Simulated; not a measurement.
# SiC (P6_3mc): N_i (void), q = +1, part 2 of 2

Aim: the structure, spin and electronic states of N_i (void) in SiC (P6_3mc) with charge +1. The model is a cell of 108 host atoms with 1 N put in.

Plane-wave PAW DFT, r2SCAN; relaxation and single points of a defect supercell at fixed charge in a uniform background.

So far: The structure; Relaxation, r2SCAN.

### Step 2. Relaxation, r2SCAN (continued)

Level of this step: plane-wave PAW DFT, r2SCAN; relaxation of all atoms of a defect supercell at fixed charge in a uniform background; PAW set soft_1.

Step by step:

```tsv
step	energy less that of the first step (eV)	largest force component (eV/Å)
1	0.0000	3.1431
2	-3.1004	1.8250
3	-4.6349	1.3451
4	-5.1337	1.1335
5	-5.4406	0.8172
6	-5.6004	0.7223
7	-5.8714	1.0346
8	-6.1889	1.1047
9	-6.3651	2.6307
10	-6.8067	1.9327
11	-7.3573	2.4475
12	-8.2094	3.0229
13	-9.0196	0.6888
14	-9.0130	0.8886
15	-9.1182	0.4596
16	-9.0998	0.7090
17	-9.1298	0.0915
18	-9.1303	0.0514
19	-9.1305	0.0102
```

Relaxation steps 14, 16 were tried and not accepted.

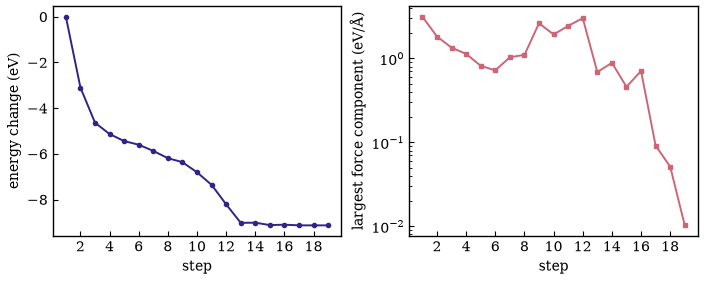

Energy and largest force along the relaxation.

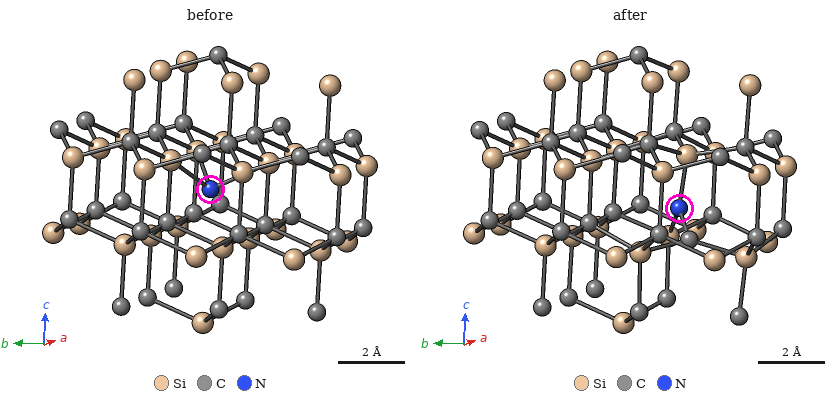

Before and after: the atoms that start within 5 Å of the centre. N109, which moves most, is ringed if it is among them.

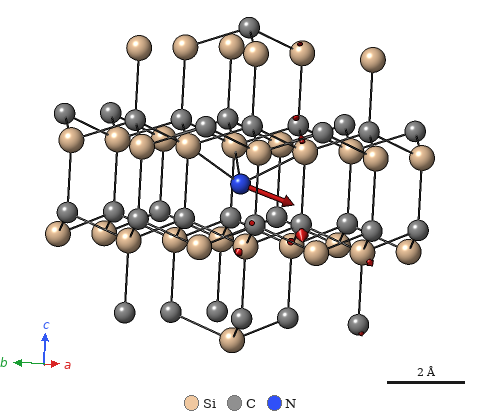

Displacements in the relaxation from the typed sites near the centre, scaled, the mean shift taken out; the longest in the cell stands for 1.55 Å.

The atoms that moved most (Å, from the sites as typed, ahead of the random displacement, the mean shift of all atoms taken out):

```tsv
atom	dx	dy	dz	length
N109	0.413	-1.413	-0.479	1.548
C8	-0.417	-0.231	-0.374	0.605
Si5	0.086	0.124	0.244	0.287
Si74	-0.245	0.034	-0.109	0.271
Si98	-0.029	-0.176	-0.175	0.250
Si2	0.177	0.094	0.061	0.210
C11	0.094	0.085	0.120	0.175
C106	-0.028	-0.059	-0.113	0.130
```

The largest force component ends at 0.0102 eV/Å, within the tolerance of 0.02 eV/Å. The energy fell by 9.13 eV, counted from the randomly displaced start.

Neighbours of N109 at the end:

```tsv
atom	distance (Å)
C8	1.323
Si5	1.719
Si2	1.774
Si74	2.566
C11	2.570
C56	2.672
Si98	2.679
C44	2.770
```

Among the bonds that opened: C8–Si5 1.89 to 2.59 Å.

Among the atoms that came to bonding distance: Si2–N109 1.77 Å (from 2.37); C8–N109 1.32 Å (from 2.01).

### Step 3. Single point on the relaxed structure

Defect states can disperse in a cell of this size, so the energy is taken again at a 2×2×2 shifted mesh, on the relaxed structure. This run also reports how far each state near the gap is spread.

The sampling is now a 2×2×2 shifted mesh.

qp1.point/input.yaml reads:

```yaml
crystal:
  checkpoint: "../qp1.relax.run"
  host: checkpoint
total_charge: 1
basis:
  ecutwfc: 500
  xc_grid: 2
hamiltonian:
  xc: r2scan
  pseudopotentials: { kind: paw, paw: { folder: soft_1 } }
kpoints:
  mp_grid: { grid: [2, 2, 2], shift: [0.5, 0.5, 0.5] }
scf:
  occupations: { method: fermi_dirac, width: 0.01 }
  max_iter: 60
output:
  forces: true
  eigenvalues: true
  charged_corrections:
    epsilon: [7.09, 7.09, 7.35]
    static_epsilon: [10.43, 10.43, 10.95]
    defect_position: [0.111111, 0.222222, 0.437048]
  eigenstates: { localisation: true }
  populations: true
  band_densities: [{ bands: [v1, v1] }, { bands: [c1, c1] }]
  write_density: true
  write_potential: true
  volumetric_format: npy
  elf: true
checkpoint:
  read: "../qp1.relax.run"
  write: "../qp1.point.run"
  compress: false
  write_wavefunctions: false
  write_every: 100000
```

Launch:

```sh
$ dft run input.yaml --threads 4 --pin off --max-ram 15073MiB --backend cpu --events-out ev --progress --plain --runs-dir out
```

Numbers of over 12 decimals in the logs are rounded to 6 here.

What it wrote:

```text
[...]
crystal.checkpoint: the structure is that of <dir>, a `relax` run, at its step 19: its result, under r2scan at a charge of 1 e; 109 atoms read, 0 with a starting moment; crystal.structure_sha256 for this input is
[...]
Crystal: 109 atoms, lattice volume = 1116.095 Å³
Basis set: ecut = 500 eV, 28399 PW (Γ), exchange–correlation on 144×144×240 points (8 copies of the dense FFT grid, shifted against one another)
Bands: 327, of which v1, the nominal top of the filled ones, is band 218 counted from 1 (217 counted from 0)
Symmetry: 1 space group operations
[...]
k-points: 4 of 8 (time reversal used)
[...]
SCF iter   7: F=-48522.886377 eV  HF=-48522.886377 eV  |F-HF|=1.78e-8  |Δ(HF+E_count)|=   2.28e-7  Δρ=2.32e-6  dr2=4.26e-8  dr2_τ=3.55e-9  ethr=2.29e-11  ⟨swp⟩=15.2  Hψ=10261  notcnv=0
SCF 1 converged in 7 iterations: F = -48522.886377 eV  dr2 = 4.26e-8
[...]
SCF converged after 7 iterations
Free energy (F): -48522.886377 eV
[...]
Internal energy: -48522.886377 eV  (E = F + TS)
E sigma→0 (E₀):  -48522.886377 eV
Fermi energy:    10.069350 eV
[...]
--- Forces (eV/Å), atoms counted from 1 ---
  atom   1  Si     0.04464068    -0.02287982     0.02964125
  atom   2  Si    -0.18114682     0.35593560     0.11801648
  [... 2 atoms left out ...]
  atom   5  Si     0.10744418    -0.19915424     0.09534536
  [... 8 atoms left out ...]
  atom  14  Si     0.06526277    -0.03358455     0.06299649
  [... 2 atoms left out ...]
  atom  17  Si     0.05168618     0.01013912     0.02838943
  [... 2 atoms left out ...]
  atom  20  C      0.01826577    -0.09651463    -0.06251313
  [... 2 atoms left out ...]
  atom  23  C     -0.04486245     0.01747444    -0.01530887
  [... 29 atoms left out ...]
  atom  53  Si     0.05533985    -0.01009445    -0.07859409
  [... 2 atoms left out ...]
  atom  56  C      0.07297805    -0.10958468    -0.07309179
  [... 26 atoms left out ...]
  atom  83  C      0.00205337     0.02389476    -0.03611985
  [... 25 atoms left out ...]
  atom 109  N      0.19151076    -0.18237002    -0.26166674
  max |Σ_I F_I| component: 4.42e-2 eV/Å
[...]
F Makov-Payne    = n/a  (the rows are of the electrons' constant alone; dft place-levels tells what screens the charge)
[...]
--- Band table (eV) ---
[...]
[... further k-points left out ...]
--- Löwdin populations: 109 sites ---
  site symbol       q [e]
     0     Si      2.9250
     1     Si      2.8258
  [... 2 atoms left out ...]
     4     Si      2.8319
  [... 8 atoms left out ...]
    13     Si      2.9227
  [... 2 atoms left out ...]
    16     Si      2.9384
  [... 2 atoms left out ...]
    19      C      4.9682
  [... 2 atoms left out ...]
    22      C      4.9657
  [... 29 atoms left out ...]
    52     Si      2.9299
  [... 2 atoms left out ...]
    55      C      4.9628
  [... 26 atoms left out ...]
    82      C      4.9829
  [... 25 atoms left out ...]
   108      N      5.6111
  spilling = 0.010257 (of n_electrons = 436.000000)
--- Band densities, each state counted as filled ---
  window                                       electrons  max residual (eV)  cut levels
  bands: [v1, v1]                               2.000000             2.1e-9           0
  bands: [c1, c1]                               2.000000             2.5e-4           0
```

Run time: 3.8 min. Hardware: 4 threads of Arm Neoverse V1, shared host; peak memory 8.1 GiB.

In the SCF lines HF is the Harris–Foulkes energy and dr2 the Hartree energy of the density residual, in eV; the loop may stop once dr2 is under the threshold and the program's other checks hold. Hψ counts applications of the Hamiltonian.

Under r2SCAN at a 2×2×2 shifted mesh the largest force component on this structure is 0.36 eV/Å, so it isn't at rest in these settings.

From eigenstates.tsv, first k-point; energies on the run's zero. The participation number counts the atoms that a state is spread over, of 109; bands count from 0.

```tsv
spin	band	energy (eV)	occupation	participation	largest share on	share
both	212	8.797	2.00	67.7	C35	0.03
both	213	8.954	2.00	68.7	C57	0.03
both	214	9.005	2.00	69.8	C31	0.03
both	215	9.094	2.00	69.9	C91	0.03
both	216	9.191	2.00	73.5	C67	0.02
both	217	9.737	2.00	6.6	N109	0.33
both	218	10.772	0.00	4.5	C8	0.44
both	219	12.150	0.00	71.2	Si98	0.03
both	220	12.356	0.00	100.5	Si64	0.02
both	221	12.549	0.00	85.5	Si5	0.03
both	222	12.654	0.00	90.8	Si27	0.02
```

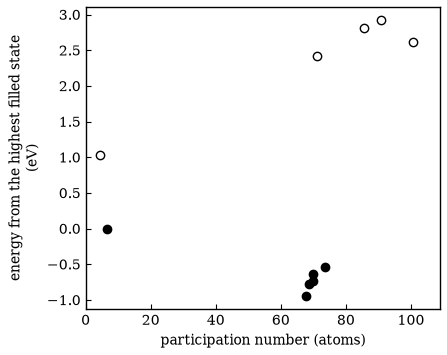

States next to the filling edge at the first k-point: energy against spread. Filled marks are occupied, open marks empty.

Under r2SCAN at the first k-point of a 2×2×2 shifted mesh, the highest filled state is spread over 7 of 109 atoms, and the lowest empty one, 1.03 eV above it, is spread over 4 of 109 atoms.

Löwdin populations of the atoms near the centre, and their excess over far atoms of the same element, which can also hold differences between inequivalent host sites (the log counts sites from 0):

```tsv
atom	distance from the centre (Å)	electrons	excess
N109	1.55	5.611	-
Si17	2.02	2.938	0.006
C20	2.02	4.968	-0.006
Si5	2.04	2.832	-0.101
C56	2.05	4.963	-0.011
Si53	2.08	2.930	-0.003
Si14	2.37	2.923	-0.010
C83	2.39	4.983	0.009
```

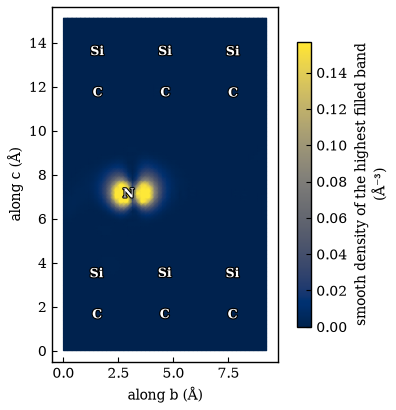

Smooth density of the highest filled band in the bc plane at fractional x = 0.111, through the centre, with atoms of Si and C and N within 0.45 Å of it.

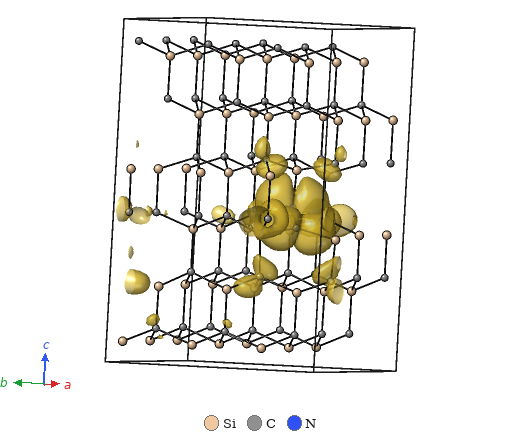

Surface of smooth density of the highest filled band = 0.011 Å⁻³, which holds about 70 % of the integral of its size.

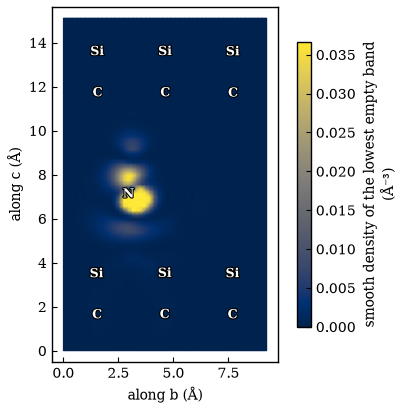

Smooth density of the lowest empty band in the bc plane at fractional x = 0.111, through the centre, with atoms of Si and C and N within 0.45 Å of it.

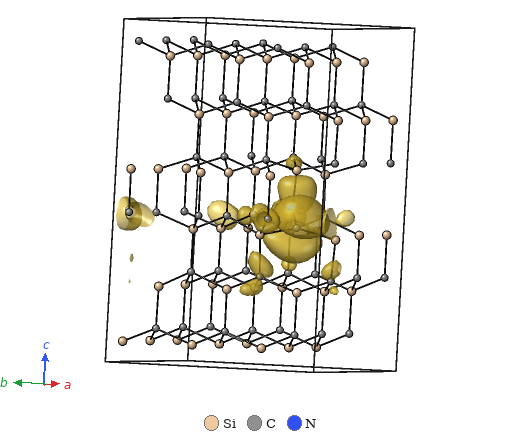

Surface of smooth density of the lowest empty band = 0.018 Å⁻³, which holds about 70 % of the integral of its size.

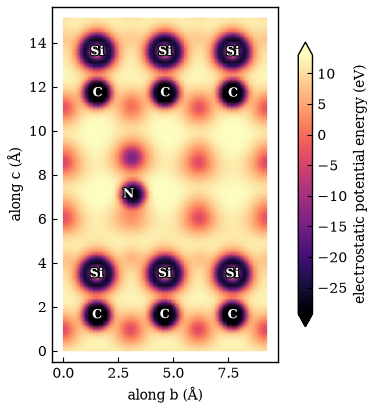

Electrostatic potential energy in the bc plane at fractional x = 0.111, through the centre, with atoms of Si and C and N within 0.45 Å of it. With pseudopotentials it is smooth inside the atoms' cores, unlike the true potential.

From the caveats of place-levels on the r2SCAN run of this state at a 2×2×2 shifted mesh, each cut to its opening words:

- charge +1: the host's ions (past the first shell or, of a walk that freed a part, those that it held) aren't shown at rest: they stand up to 0.263 Å off their sites, 2.86 [...]

### Step 4. Results

* charge: +1
* total moment: none, the run has no spin polarisation
* energy gained in the first finished relaxation of this state as set up: 9.13 eV, from the start as set up
* largest displacement from the places given at the start: 1.55 Å
* neighbours of N109: C 1.32, Si 1.72, Si 1.77, Si 2.57, C 2.57, C 2.67, Si 2.68 Å
* correction by place-levels, image charge and alignment (r2SCAN): 0.22 eV
* highest filled state at the first k-point: spread over 7 of 109 atoms
* lowest empty state at the first k-point: 1.03 eV above it, spread over 4 of 109 atoms

At charge +1 the cell relaxes by 9.13 eV from its start (a figure that depends in part on that start) in its first finished relaxation; after the last one (r2SCAN) atoms stand up to 1.55 Å from the places given at the start; at the first k-point the highest filled state is spread over 7 of 109 atoms and the lowest empty one lies 1.03 eV above it. place-levels (r2SCAN) holds charge +1 at 0 μB, and puts (+1/0) at 0.96 eV above the valence top, with a gap of 2.37 eV. The energy fell by 9.130 eV from the randomly displaced start; against the sites as typed, N109 ends farthest off, by 1.55 Å, once the mean shift is taken out. N109 ends 1.55 Å from where it was put, so the defect's name tells the start alone. Against a neutral run at the same places, place-levels reads the difference in charge as narrow (1.22 Å where it is widest against the cell, wide from 1.39 Å); the carrier so read can be that of either run. Keep in mind: r2SCAN makes the gap too small and tends to spread out bound carriers; force components of up to 0.36 eV/Å remain in a run at the final settings.

[Logs are printed without paths, hosts, clocks, repeated set-up lines and the standing remarks that a program may print on its own settings, such as how far it seeks lower states.]

[Hosts, paths, dates, database ids (printed as entryN), source tags and the programs' standing remarks are cut or masked in the printed files.]

[A defect's name tells the site on which it was built; relaxed atoms can leave that site.]

[For some hosts the program warned that the k-mesh of the response run may be too coarse for force constants and the static dielectric constant; such warnings are not shown here.]
